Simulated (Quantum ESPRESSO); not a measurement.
# SrPb: density of states at the surface and inside

A free-standing slab of SrPb with (010) faces, 16 atoms in the cell. An LDA calculation by Quantum ESPRESSO (a plane-wave cutoff of 544 eV and 8 × 8 × 1 k-points). Curves are smoothed (Gaussian, σ = 0.15 eV).

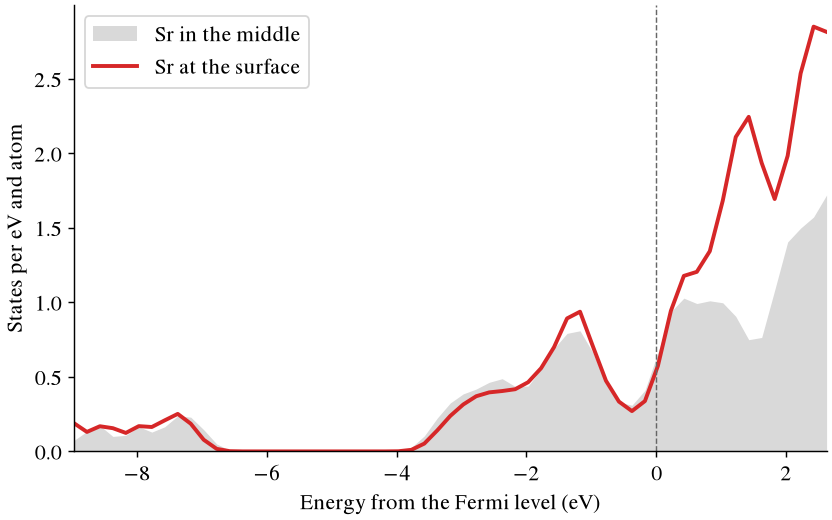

At the Fermi level a surface Sr atom has 0.54 states per eV, a Sr atom in the middle 0.63. Both layers compared hold Sr alone. Within 1 eV below zero the surface layer's states are mostly Sr 4d (70 %) with Sr 5p (21 %), those in the middle mostly Sr 4d (81 %) with Sr 5p (15 %).

LDA puts filled localised shells such as Pb 5d too close to the Fermi level. Spin–orbit coupling is left out. It splits the 6p states of Pb by over 1 eV, so the real states there look different. The Pb 5d level splits in two as well. So thin a slab has no true bulk in its middle.

Wall times in the study that this comes from, which may hold more runs than are used here (LDA, SrPb, 16 atoms, k-mesh 8×8×1, cutoff 544.2 eV), all on 4 MPI ranks of Arm Neoverse V2, shared host:

| program | run | wall time |
| --- | --- | --- |
| Quantum ESPRESSO's pw.x | SCF | 18 min |
| Quantum ESPRESSO's projwfc.x | projections | 13 s |

Each time is that of one step. Some steps read the files of earlier runs, which need not all be listed here.

[This study's Quantum ESPRESSO runs used version 7.5.]
